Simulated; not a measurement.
# Run report: TlFe2Se2, geometry relaxation (part 1 of 2)

System: TlFe2Se2 (5 atoms in the cell).
Method: DFT PBE, scalar-relativistic, plane waves, PAW, spin-polarised.

The structure derives from a Materials Project entry. Figures and captions count atoms from 1; the log counts them from 0 in places.

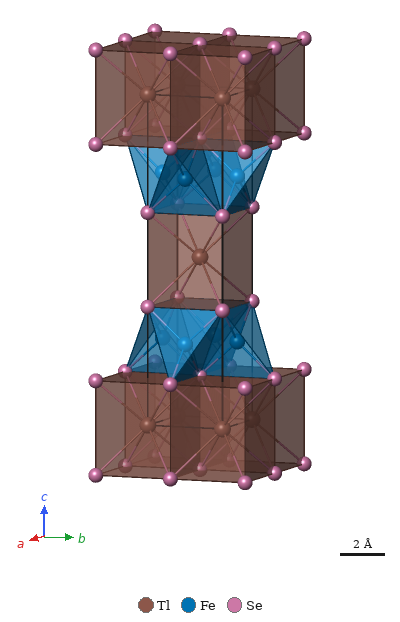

**Figure 1.** The starting structure (polyhedral view of the cell 2 times as large as that of the calculation, set on its symmetry axes, seen slightly off an axis; polyhedra are completed across the faces of the cell).

Input file:
```yaml
crystal:
  lattice:
    - [-1.851346, 1.851346, 7.694233]
    - [1.851346, -1.851346, 7.694233]
    - [1.851346, 1.851346, -7.694233]
  atoms:
    - { symbol: Tl, position: [0.0, 0.0, 0.0] }
    - { symbol: Fe, position: [0.75, 0.25, 0.5], spin: 2.95 }
    - { symbol: Fe, position: [0.25, 0.75, 0.5], spin: 2.95 }
    - { symbol: Se, position: [0.642695, 0.642695, 0.0] }
    - { symbol: Se, position: [0.357305, 0.357305, 0.0] }
basis:
  ecutwfc: 420
kpoints:
  mp_grid: { grid: [14, 14, 14] }
hamiltonian:
  xc: pbe
scf:
  occupations: { method: gaussian, width: 0.1 }
output:
  forces: true
  stress: true
  eigenvalues: true
  populations: true
  write_density: true
  write_potential: true
  elf: true
  volumetric_format: npy
magnetization:
  spin_polarized: true
relax:
  adjacent_minimum: "off"
  f_tol: 0.005
  max_steps: 80
  cell: { stress_tol: 0.05 }
```

Machine: 2 threads of AMD EPYC (Zen 5), 32 GiB of memory available, shared host.

Command:
```bash
dft run input.yaml --threads 2 --pin off --max-ram 5120MiB --backend cpu --events-out ev --progress --plain --runs-dir out
```

The program's output:
```
basis.fft_grid_basis auto: the FFT boxes are laid along the combinations [[1, -1, 0], [0, 1, 0], [1, 0, 1]] of the cell's own vectors, 5.236, 8.127 and 3.703 Å long. The dense box has 36×60×25 points. Along the cell's own vectors, as sized, it would have 60×60×60, 4.00 times as many. Of the 16 symmetry operations that the crystal satisfies within crystal.symmetry.tolerance (time reversal apart; of a slab, those that keep its plane) the dense box along the cell's own vectors carries 16, and the one as laid loses 14 of those. basis.fft_grid_basis: typed keeps the cell's own vectors: state it where this run's energies or levels are differenced outside the engine with another run's, or held beside a run that keeps those vectors. Those combinations have planes normal to reciprocal vector 3, as the cell's own vectors have. Each planar average written beside output.write_density, output.write_potential has a row for each plane of the box: 25. The volumetric files lie along those combinations, not along the cell's own vectors: a cube or XSF file states them, and fields.json those of NumPy files.
Engine: dft, x86_64-unknown-linux-gnu
Pseudopotentials: kind: paw
Pseudopotential: Tl, paw, valence charge 13, recommended cutoff 420 eV (normal), Tl.paw
Pseudopotential: Fe, paw, valence charge 16, recommended cutoff 420 eV (normal), Fe.paw
Pseudopotential: Se, paw, valence charge 16, recommended cutoff 420 eV (normal), Se.paw
Functional definition: PBE
  parameter kappa = 0.804
  parameter beta = 0.06672455060314922
  exchange = pbe_x(kappa = kappa, mu = beta*pi^2/3)
  correlation = pbe_c(beta = beta)
Crystal: 5 atoms, lattice volume = 105.487 Å³
Basis set: ecut = 420 eV, 2077 PW (Γ), FFT grids on a1−a2, a2, a1+a3, exchange–correlation on 72×120×50 points (8 copies of the dense FFT grid, shifted against one another)
Bands: 50, of which v1, the nominal top of the filled ones, is band 39 counted from 1 (38 counted from 0)
Symmetry: 16 space group operations
Space group: I4/mmm (ITA 139), of the structure as read, at distance tolerance 4.7e-5 Å
Magnetic group: BNS 139.531 (UNI 1191), of the structure as read, at distance tolerance 4.7e-5 Å
k-points: 244 of 2744
Non-local potential: Tl, projectors of the file, l = 0: 2, l = 1: 2, l = 2: 2, l = 3: 1
Non-local potential: Fe, projectors of the file, l = 0: 3, l = 1: 2, l = 2: 3, l = 3: 1
Non-local potential: Se, projectors of the file, l = 0: 2, l = 1: 2, l = 2: 3, l = 3: 1
PAW form: soft (Blöchl's): semilocal exchange-correlation on the pseudo side does not see the compensation charge
PAW one-centre angular grid: Tl, 590 points (default); XC on 64 Gauss nodes
PAW one-centre angular grid: Fe, 590 points (default); XC on 64 Gauss nodes
PAW one-centre angular grid: Se, 590 points (default); XC on 64 Gauss nodes
Initial density: superposition of atomic densities (chi_scale 0.1, normalization cell, long waves kept (reshape's long-wave potential 0.31 eV rms))
Starting moments: Σ|m| = 5.9 μB on 2 of 5 sites
Initial wavefunctions: pseudopotential atomic-orbital guess
Functional: x = pbe(κ = 0.804, μ = 0.2195149727645171), c = pbe(β = 0.06672455060314922)
SCF iter   1: F=—  HF=-31343.172477 eV  |F-HF|=—  |Δ(HF+E_count)|=         —  Δρ=3.43e-2 (↑3.43e-2 ↓2.66e-2)  dr2=4.90e0  dr2_m=1.79e-1  M=5.778 μB ∫|m|=5.904 μB  β_m=0.30  ethr=3.10e-3  ⟨swp⟩=6.4  Hψ=85251  notcnv=0  defer=72
Mixer restart at iter 1: flushing history
preconditioner: auto → Kerker (q_TF=auto, 2.589 Å⁻¹)  [metal: Δε(μ)=0.001 eV  Ē_g=10.306 eV  σ=0.100 eV  W_gap=0.01  n_scr=34 (ndim 8)  ℏωp=23.1 eV  f_vac=0.001  D(μ)=2.03/eV (n_scr^D=12)]
spin=Collinear: Kerker preconditioning applied to the charge; magnetization (m = ρ↑ − ρ↓) channel mixes plain (no charge-response kernel on spin).
SCF iter   2: F=—  HF=-31343.954975 eV  |F-HF|=—  |Δ(HF+E_count)|=   7.82e-1  Δρ=1.95e-2 (↑1.85e-2 ↓1.95e-2)  dr2=2.31e0  dr2_m=7.16e-2  M=5.789 μB ∫|m|=5.918 μB  β_m=0.51  ethr=3.10e-3  ⟨swp⟩=2.3  Hψ=35448  notcnv=0  defer=1970
SCF iter   3: F=—  HF=-31344.433105 eV  |F-HF|=—  |Δ(HF+E_count)|=   4.78e-1  Δρ=9.42e-3 (↑7.85e-3 ↓9.42e-3)  dr2=7.23e-1  dr2_m=4.74e-3  M=5.744 μB ∫|m|=5.904 μB  β_m=0.54  ethr=2.99e-3  ⟨swp⟩=2.2  Hψ=36393  notcnv=0  defer=1970
SCF iter   4: F=—  HF=-31344.379405 eV  |F-HF|=—  |Δ(HF+E_count)|=   5.37e-2  Δρ=4.86e-3 (↑4.86e-3 ↓3.38e-3)  dr2=1.06e-1  dr2_m=3.20e-3  M=5.741 μB ∫|m|=5.924 μB  β_m=0.77  ethr=9.39e-4  ⟨swp⟩=2.7  Hψ=36264  notcnv=0  defer=1887
SCF iter   5: F=—  HF=-31344.383486 eV  |F-HF|=—  |Δ(HF+E_count)|=         —  Δρ=3.35e-3 (↑1.34e-3 ↓3.35e-3)  dr2=1.45e-2  dr2_m=3.39e-3  M=5.813 μB ∫|m|=5.999 μB  β_m=0.77  ethr=1.38e-4  ⟨swp⟩=2.0  Hψ=33434  notcnv=0  defer=1887
Mixer restart at iter 5: flushing history
SCF iter   6: F=—  HF=-31344.388071 eV  |F-HF|=—  |Δ(HF+E_count)|=   4.59e-3  Δρ=1.31e-3 (↑1.31e-3 ↓7.49e-4)  dr2=1.76e-3  dr2_m=6.90e-4  M=5.815 μB ∫|m|=6.004 μB  β_m=0.80  ethr=1.89e-5  ⟨swp⟩=2.0  Hψ=42252  notcnv=0  defer=1887
SCF iter   7: F=—  HF=-31344.387578 eV  |F-HF|=—  |Δ(HF+E_count)|=   4.93e-4  Δρ=1.13e-3 (↑5.87e-4 ↓1.13e-3)  dr2=2.90e-3  dr2_m=9.41e-5  M=5.823 μB ∫|m|=6.013 μB  β_m=0.74  ethr=2.29e-6  ⟨swp⟩=2.0  Hψ=44110  notcnv=0  defer=1887
SCF iter   8: F=—  HF=-31344.387453 eV  |F-HF|=—  |Δ(HF+E_count)|=   1.25e-4  Δρ=5.40e-4 (↑5.40e-4 ↓4.63e-4)  dr2=7.96e-4  dr2_m=3.55e-6  M=5.821 μB ∫|m|=6.011 μB  β_m=0.62  ethr=2.29e-6  ⟨swp⟩=2.1  Hψ=44784  notcnv=0  defer=1887
SCF iter   9: F=—  HF=-31344.387389 eV  |F-HF|=—  |Δ(HF+E_count)|=   6.38e-5  Δρ=2.33e-4 (↑1.69e-4 ↓2.33e-4)  dr2=1.79e-4  dr2_m=2.11e-6  M=5.821 μB ∫|m|=6.011 μB  β_m=0.81  ethr=1.03e-6  ⟨swp⟩=2.0  Hψ=30968  notcnv=0  defer=1885
SCF iter  10: F=—  HF=-31344.387420 eV  |F-HF|=—  |Δ(HF+E_count)|=   3.04e-5  Δρ=5.34e-5 (↑5.34e-5 ↓4.30e-5)  dr2=2.47e-5  dr2_m=3.95e-7  M=5.821 μB ∫|m|=6.011 μB  β_m=0.90  ethr=2.33e-7  ⟨swp⟩=2.0  Hψ=28997  notcnv=0  defer=1885
SCF iter  11: F=—  HF=-31344.387423 eV  |F-HF|=—  |Δ(HF+E_count)|=   3.65e-6  Δρ=1.96e-5 (↑1.96e-5 ↓1.36e-5)  dr2=1.53e-6  dr2_m=1.57e-8  M=5.822 μB ∫|m|=6.012 μB  β_m=0.95  ethr=3.20e-8  ⟨swp⟩=2.0  Hψ=33073  notcnv=0  defer=1885
SCF iter  12: F=—  HF=-31344.387423 eV  |F-HF|=—  |Δ(HF+E_count)|=   4.96e-9  Δρ=3.93e-6 (↑3.51e-6 ↓3.93e-6)  dr2=1.68e-7  dr2_m=2.32e-10  M=5.822 μB ∫|m|=6.012 μB  β_m=0.98  ethr=1.98e-9  ⟨swp⟩=2.0  Hψ=30509  notcnv=0  defer=1885
SCF iter  13: F=—  HF=-31344.387423 eV  |F-HF|=—  |Δ(HF+E_count)|=   2.41e-9  Δρ=5.38e-6 (↑1.91e-6 ↓5.38e-6)  dr2=1.02e-7  dr2_m=3.63e-9  M=5.822 μB ∫|m|=6.012 μB  β_m=0.99  ethr=2.18e-10  ⟨swp⟩=2.0  Hψ=32848  notcnv=0  defer=1885
SCF iter  14: F=—  HF=-31344.387423 eV  |F-HF|=—  |Δ(HF+E_count)|=   6.23e-9  Δρ=2.77e-6 (↑1.78e-6 ↓2.77e-6)  dr2=2.94e-8  dr2_m=3.00e-10  M=5.822 μB ∫|m|=6.012 μB  β_m=0.99  ethr=1.33e-10  ⟨swp⟩=1.5  Hψ=25011  notcnv=0  defer=1885
SCF iter  15: F=-31344.387423 eV  HF=-31344.387423 eV  |F-HF|=6.22e-10  |Δ(HF+E_count)|=   2.02e-9  Δρ=3.24e-7 (↑3.24e-7 ↓2.95e-7)  dr2=8.26e-10  dr2_m=3.05e-12  M=5.822 μB ∫|m|=6.012 μB  ethr=3.82e-11  ⟨swp⟩=11.3  Hψ=149356  notcnv=0
SCF 1 converged in 15 iterations: F = -31344.387423 eV  dr2 = 8.26e-10
  greatest PAW one-centre occupation: 1.003 electrons in one spin orbital (limit 2), on the Fe atom at site 2 (counted from 0), in its partial waves of l = 1
relax step   1: F+E_penalty+E_count = -31344.38742342 eV  Δ(F+E_penalty+E_count) = +0.000e0 eV  max|allowed force component| = 3.567e-2 eV/Å  Δτ_max = 0.0000 Å  P = -0.244 GPa  Ω = 105.487 Å³  (15 SCF iters, dr2 threshold 1.00e-7 eV, accepted)
Crystal: 5 atoms, lattice volume = 105.302 Å³
Initial density: handed on by an earlier stage of this run
Starting moments: Σ|m| = 5.9 μB on 2 of 5 sites; this step starts from the density that it was given
Initial wavefunctions: those handed on with the density
iter 1 solved again at ethr=4.44e-7 eV; its pass at ethr=3.10e-3 eV (dr2=3.42e-4 eV) is discarded
SCF iter   1: F=—  HF=-31344.388240 eV  |F-HF|=—  |Δ(HF+E_count)|=         —  Δρ=4.57e-4 (↑4.57e-4 ↓1.72e-4)  dr2=3.62e-4  dr2_m=5.06e-5  M=5.816 μB ∫|m|=6.007 μB  β_m=0.65  ethr=4.44e-7  ⟨swp⟩=2.0  Hψ=102090  notcnv=0
preconditioner: auto → Kerker (q_TF=auto, 2.189 Å⁻¹)  [metal: Δε(μ)=0.013 eV  Ē_g=10.058 eV  σ=0.100 eV  W_gap=0.07  n_scr=20 (ndim 8)  ℏωp=23.2 eV  f_vac=0.009  D(μ)=1.74/eV (n_scr^D=4)]
spin=Collinear: Kerker preconditioning applied to the charge; magnetization (m = ρ↑ − ρ↓) channel mixes plain (no charge-response kernel on spin).
SCF iter   2: F=—  HF=-31344.388144 eV  |F-HF|=—  |Δ(HF+E_count)|=   9.60e-5  Δρ=1.64e-4 (↑1.41e-4 ↓1.64e-4)  dr2=8.07e-5  dr2_m=1.60e-6  M=5.816 μB ∫|m|=6.007 μB  β_m=0.43  ethr=4.44e-7  ⟨swp⟩=2.0  Hψ=42176  notcnv=0
SCF iter   3: F=—  HF=-31344.388153 eV  |F-HF|=—  |Δ(HF+E_count)|=   9.19e-6  Δρ=9.56e-5 (↑7.82e-5 ↓9.56e-5)  dr2=2.85e-5  dr2_m=5.10e-6  M=5.815 μB ∫|m|=6.006 μB  β_m=0.61  ethr=1.05e-7  ⟨swp⟩=2.0  Hψ=42145  notcnv=0
SCF iter   4: F=—  HF=-31344.388172 eV  |F-HF|=—  |Δ(HF+E_count)|=   1.92e-5  Δρ=6.69e-5 (↑1.86e-5 ↓6.69e-5)  dr2=7.11e-6  dr2_m=1.33e-6  M=5.814 μB ∫|m|=6.005 μB  β_m=0.81  ethr=3.70e-8  ⟨swp⟩=2.0  Hψ=29771  notcnv=0
SCF iter   5: F=—  HF=-31344.388182 eV  |F-HF|=—  |Δ(HF+E_count)|=   9.68e-6  Δρ=2.63e-5 (↑2.63e-5 ↓1.03e-5)  dr2=8.11e-7  dr2_m=1.89e-7  M=5.814 μB ∫|m|=6.004 μB  β_m=0.90  ethr=9.24e-9  ⟨swp⟩=2.0  Hψ=42283  notcnv=0
SCF iter   6: F=—  HF=-31344.388182 eV  |F-HF|=—  |Δ(HF+E_count)|=   1.44e-7  Δρ=8.02e-6 (↑8.02e-6 ↓7.03e-6)  dr2=1.98e-7  dr2_m=3.78e-8  M=5.814 μB ∫|m|=6.004 μB  β_m=0.77  ethr=1.05e-9  ⟨swp⟩=2.0  Hψ=39260  notcnv=0
SCF iter   7: F=-31344.388182 eV  HF=-31344.388182 eV  |F-HF|=4.73e-8  |Δ(HF+E_count)|=   7.97e-8  Δρ=3.32e-6 (↑1.74e-6 ↓3.32e-6)  dr2=6.38e-8  dr2_m=8.44e-10  M=5.814 μB ∫|m|=6.004 μB  ethr=2.57e-10  ⟨swp⟩=5.2  Hψ=141131  notcnv=0
SCF 2 converged in 7 iterations: F = -31344.388182 eV  dr2 = 6.38e-8
relax step   2: F+E_penalty+E_count = -31344.38818189 eV  Δ(F+E_penalty+E_count) = -7.585e-4 eV  max|allowed force component| = 1.633e-2 eV/Å  Δτ_max = 0.0027 Å  P = -0.084 GPa  Ω = 105.302 Å³  energy of the carried Pulay correction = +4.485e-5 eV  (7 SCF iters, dr2 threshold 2.90e-7 eV, accepted)
Crystal: 5 atoms, lattice volume = 105.278 Å³
Basis set: ecut = 420 eV, 2069 PW (Γ), FFT grids on a1−a2, a2, a1+a3, exchange–correlation on 72×120×50 points (8 copies of the dense FFT grid, shifted against one another)
iter 1 solved again at ethr=7.30e-7 eV; its pass at ethr=3.10e-3 eV (dr2=5.62e-4 eV) is discarded
SCF iter   1: F=—  HF=-31344.388539 eV  |F-HF|=—  |Δ(HF+E_count)|=         —  Δρ=4.39e-4 (↑4.39e-4 ↓2.08e-4)  dr2=5.64e-4  dr2_m=3.64e-5  M=5.810 μB ∫|m|=6.000 μB  β_m=0.65  ethr=7.30e-7  ⟨swp⟩=2.0  Hψ=102509  notcnv=0
preconditioner: auto → Kerker (q_TF=auto, 2.189 Å⁻¹)  [metal: Δε(μ)=0.007 eV  Ē_g=10.066 eV  σ=0.100 eV  W_gap=0.04  n_scr=20 (ndim 8)  ℏωp=23.2 eV  f_vac=0.010  D(μ)=1.76/eV (n_scr^D=4)]
spin=Collinear: Kerker preconditioning applied to the charge; magnetization (m = ρ↑ − ρ↓) channel mixes plain (no charge-response kernel on spin).
SCF iter   2: F=—  HF=-31344.388427 eV  |F-HF|=—  |Δ(HF+E_count)|=   1.12e-4  Δρ=1.59e-4 (↑1.59e-4 ↓1.51e-4)  dr2=1.22e-4  dr2_m=1.23e-6  M=5.811 μB ∫|m|=6.001 μB  β_m=0.45  ethr=7.30e-7  ⟨swp⟩=2.3  Hψ=34096  notcnv=0
SCF iter   3: F=—  HF=-31344.388424 eV  |F-HF|=—  |Δ(HF+E_count)|=   3.53e-6  Δρ=8.14e-5 (↑8.14e-5 ↓7.68e-5)  dr2=5.50e-5  dr2_m=3.34e-6  M=5.810 μB ∫|m|=6.000 μB  β_m=0.54  ethr=1.58e-7  ⟨swp⟩=2.0  Hψ=37912  notcnv=0
SCF iter   4: F=—  HF=-31344.388430 eV  |F-HF|=—  |Δ(HF+E_count)|=   5.89e-6  Δρ=6.24e-5 (↑1.83e-5 ↓6.24e-5)  dr2=7.64e-6  dr2_m=8.69e-7  M=5.809 μB ∫|m|=5.999 μB  β_m=0.77  ethr=7.14e-8  ⟨swp⟩=2.0  Hψ=28522  notcnv=0
SCF iter   5: F=—  HF=-31344.388441 eV  |F-HF|=—  |Δ(HF+E_count)|=   1.16e-5  Δρ=2.97e-5 (↑2.97e-5 ↓1.86e-5)  dr2=1.36e-6  dr2_m=3.94e-7  M=5.807 μB ∫|m|=5.997 μB  β_m=0.89  ethr=9.93e-9  ⟨swp⟩=2.0  Hψ=42298  notcnv=0
SCF iter   6: F=—  HF=-31344.388441 eV  |F-HF|=—  |Δ(HF+E_count)|=   1.31e-7  Δρ=6.90e-6 (↑6.90e-6 ↓6.30e-6)  dr2=1.93e-7  dr2_m=2.72e-8  M=5.807 μB ∫|m|=5.997 μB  β_m=0.94  ethr=1.76e-9  ⟨swp⟩=2.0  Hψ=28536  notcnv=0
SCF iter   7: F=—  HF=-31344.388441 eV  |F-HF|=—  |Δ(HF+E_count)|=   4.83e-8  Δρ=1.89e-6 (↑7.30e-7 ↓1.89e-6)  dr2=7.51e-9  dr2_m=5.67e-10  M=5.808 μB ∫|m|=5.997 μB  β_m=0.97  ethr=2.51e-10  ⟨swp⟩=2.0  Hψ=30143  notcnv=0
SCF iter   8: F=-31344.388441 eV  HF=-31344.388441 eV  |F-HF|=1.02e-8  |Δ(HF+E_count)|=   1.10e-8  Δρ=2.05e-6 (↑5.93e-7 ↓2.05e-6)  dr2=1.22e-8  dr2_m=6.27e-10  M=5.808 μB ∫|m|=5.997 μB  ethr=9.76e-12  ⟨swp⟩=4.9  Hψ=131208  notcnv=0
SCF 3 converged in 8 iterations: F = -31344.388441 eV  dr2 = 1.22e-8
relax step   3: F+E_penalty+E_count = -31344.38844094 eV  Δ(F+E_penalty+E_count) = -2.590e-4 eV  max|allowed force component| = 2.050e-3 eV/Å  Δτ_max = 0.0043 Å  P = +0.015 GPa  Ω = 105.278 Å³  energy of the carried Pulay correction = +5.053e-5 eV  (8 SCF iters, dr2 threshold 4.72e-8 eV, accepted)
Initial wavefunctions: pseudopotential atomic-orbital guess (no wavefunctions were taken with the density)
iter 1 solved again at ethr=1.99e-7 eV; its pass at ethr=3.10e-3 eV (dr2=1.53e-4 eV) is discarded
SCF iter   1: F=—  HF=-31344.387634 eV  |F-HF|=—  |Δ(HF+E_count)|=         —  Δρ=1.38e-4 (↑1.38e-4 ↓1.09e-4)  dr2=1.36e-6  dr2_m=2.08e-7  M=5.808 μB ∫|m|=5.997 μB  β_m=0.65  ethr=1.99e-7  ⟨swp⟩=3.0  Hψ=144008  notcnv=0
preconditioner: auto → Kerker (q_TF=auto, 2.189 Å⁻¹)  [metal: Δε(μ)=0.006 eV  Ē_g=10.064 eV  σ=0.100 eV  W_gap=0.03  n_scr=20 (ndim 8)  ℏωp=23.2 eV  f_vac=0.010  D(μ)=1.77/eV (n_scr^D=4)]
spin=Collinear: Kerker preconditioning applied to the charge; magnetization (m = ρ↑ − ρ↓) channel mixes plain (no charge-response kernel on spin).
SCF iter   2: F=—  HF=-31344.388301 eV  |F-HF|=—  |Δ(HF+E_count)|=   6.67e-4  Δρ=4.92e-5 (↑4.92e-5 ↓3.89e-5)  dr2=1.79e-7  dr2_m=2.63e-8  M=5.808 μB ∫|m|=5.997 μB  β_m=0.65  ethr=1.76e-9  ⟨swp⟩=2.0  Hψ=36656  notcnv=0
SCF iter   3: F=—  HF=-31344.388398 eV  |F-HF|=—  |Δ(HF+E_count)|=   9.70e-5  Δρ=3.06e-6 (↑3.06e-6 ↓1.91e-6)  dr2=6.98e-9  dr2_m=9.06e-10  M=5.808 μB ∫|m|=5.997 μB  β_m=0.57  ethr=2.33e-10  ⟨swp⟩=2.0  Hψ=32363  notcnv=0
SCF iter   4: F=—  HF=-31344.388398 eV  |F-HF|=—  |Δ(HF+E_count)|=   1.69e-7  Δρ=5.77e-7 (↑5.72e-7 ↓5.77e-7)  dr2=3.65e-9  dr2_m=1.18e-11  M=5.808 μB ∫|m|=5.997 μB  β_m=0.62  ethr=9.06e-12  ⟨swp⟩=2.0  Hψ=42692  notcnv=0
SCF iter   5: F=—  HF=-31344.388384 eV  |F-HF|=—  |Δ(HF+E_count)|=   1.37e-5  Δρ=4.21e-7 (↑2.92e-7 ↓4.21e-7)  dr2=7.89e-10  dr2_m=4.77e-11  M=5.808 μB ∫|m|=5.997 μB  β_m=0.61  ethr=4.74e-12  ⟨swp⟩=2.6  Hψ=36339  notcnv=0
SCF iter   6: F=—  HF=-31344.388384 eV  |F-HF|=—  |Δ(HF+E_count)|=   1.82e-9  Δρ=2.10e-7 (↑1.43e-7 ↓2.10e-7)  dr2=1.88e-10  dr2_m=1.26e-11  M=5.808 μB ∫|m|=5.997 μB  β_m=0.78  ethr=1.02e-12  ⟨swp⟩=2.0  Hψ=32644  notcnv=0
SCF iter   7: F=—  HF=-31344.388384 eV  |F-HF|=—  |Δ(HF+E_count)|=  4.15e-10  Δρ=9.26e-8 (↑6.51e-8 ↓9.26e-8)  dr2=2.22e-11  dr2_m=4.67e-13  M=5.808 μB ∫|m|=5.997 μB  β_m=0.82  ethr=1.00e-12  ⟨swp⟩=2.0  Hψ=31929  notcnv=0
SCF iter   8: F=—  HF=-31344.388384 eV  |F-HF|=—  |Δ(HF+E_count)|=  3.64e-12  Δρ=5.76e-8 (↑1.84e-8 ↓5.76e-8)  dr2=6.14e-12  dr2_m=7.02e-13  M=5.808 μB ∫|m|=5.997 μB  β_m=0.91  ethr=1.00e-12  ⟨swp⟩=1.0  Hψ=24415  notcnv=0
SCF iter   9: F=-31344.388384 eV  HF=-31344.388384 eV  |F-HF|=1.46e-11  |Δ(HF+E_count)|=  1.09e-11  Δρ=3.60e-8 (↑1.95e-8 ↓3.60e-8)  dr2=2.08e-12  dr2_m=4.02e-13  M=5.808 μB ∫|m|=5.997 μB  ethr=1.00e-12  ⟨swp⟩=4.0  Hψ=91754  notcnv=0
SCF 4 converged in 9 iterations: F = -31344.388384 eV  dr2 = 2.08e-12
relax step   4: F+E_penalty+E_count = -31344.38838407 eV  Δ(F+E_penalty+E_count) = +5.687e-5 eV  max|allowed force component| = 2.114e-3 eV/Å  Δτ_max = 0.0000 Å  P = +0.015 GPa  Ω = 105.278 Å³  stress off target by 2.46e-2 GPa  SCF on the basis re-selected at this cell (its energy is not comparable with the rows above)  (9 SCF iters)
```

Run time: the PBE cell relaxation behind this (5 atoms in its input) needed 2.3 min of wall time on 2 threads of AMD EPYC 9R45 (Zen 5). The machine was shared with other jobs. The program was a development build.
